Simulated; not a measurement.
**Single-point calculation, with input and output: CHBNaO (charge −1)**

System: CHBNaO, charge −1.
Method: RKS B3LYP-D4/def2-TZVPPD.

The geometry comes from this level: PBE0-D4/def2-TZVPD.

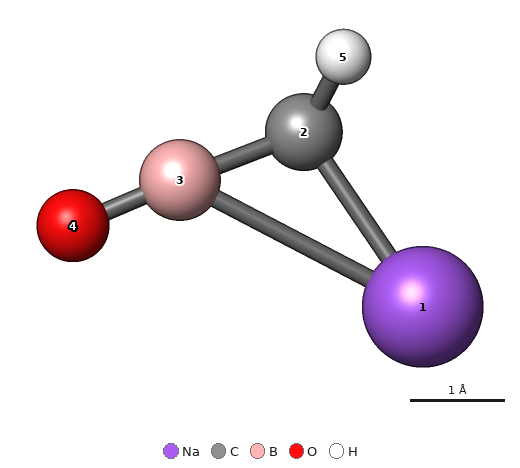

Figure 1. The input geometry (ball-and-stick view, seen on its broad side; atoms are numbered from 1 in the order of the input). Sticks mark near contacts.

The input:
```yaml
crystal:
  periodic: [false, false, false]
  atoms:
    - {symbol: Na, position_ang: [-1.335107, -1.941268, 0.958253]}
    - {symbol: C, position_ang: [0.571092, -0.729034, 0.736561]}
    - {symbol: B, position_ang: [0.059769, 0.516110, 0.168209]}
    - {symbol: O, position_ang: [-0.369743, 1.501598, -0.470319]}
    - {symbol: H, position_ang: [1.102161, -0.691276, 1.693294]}
basis:
  gaussian: {orbitals: "def2-TZVPPD.json"}
total_charge: -1
hamiltonian: {xc: {name: B3LYP}, dispersion: d4}
```

Launch command:
```bash
dft run in.yaml --threads 2 --pin off --events-out ev --progress --plain --max-ram 4352MiB
```

The program's output:
```
Functional definition: B3LYP
  name "B3LYP"
  cite "Stephens, Devlin, Chabalowski & Frisch, J. Phys. Chem. 98, 11623 (1994) doi:10.1021/j100096a001"
  cite "Becke, Phys. Rev. A 38, 3098 (1988) doi:10.1103/PhysRevA.38.3098"
  cite "Lee, Yang & Parr, Phys. Rev. B 37, 785 (1988) doi:10.1103/PhysRevB.37.785"
  cite "Vosko, Wilk & Nusair, Can. J. Phys. 58, 1200 (1980) doi:10.1139/p80-159"
  parameter a0 = 0.2
  parameter ax = 0.72
  parameter ac = 0.81
  exchange = (1 - a0 - ax)*slater_x + ax*b88_x + a0*exact_x
  correlation = (1 - ac)*vwn_rpa_c + ac*lyp_c
900 factors; their error is unknown
mean field evaluation 1: about -8186.4490 eV, gradient 5.5e1 eV
mean field evaluation 2: about -8059.5631 eV, gradient 1.2e2 eV
mean field evaluation 4: about -8194.0292 eV, gradient 2.2e1 eV
mean field evaluation 8: about -8195.2193 eV, gradient 1.2e0 eV
mean field evaluation 16: about -8195.2477 eV, gradient 5.2e-4 eV
mean field -8195.24765880 eV, -301.1697965225 hartree, gradient 8.1e-6 eV, S^2 0.000000; 1 other end points of the search recorded, 0 dependent functions left out
reference -8195.24793075 eV, -301.1698065166 hartree; 16, 16 occupied and 150, 150 virtual orbitals, 900 factors
Total energy: -8195.41633418 eV, -301.1759952284 hartree
```

Summary:

```tsv
quantity	value
outcome	converged
total energy	−8195.4163 eV
mean-field energy	−8195.2479 eV
dispersion energy	−0.1684 eV
SCF solution under orbital rotations	stable
hardware	2 threads of Intel Xeon, 15 GiB of memory available, shared host
wall time	3.3 s (CPU time 6.2 s)
peak memory	0.31 GiB
```
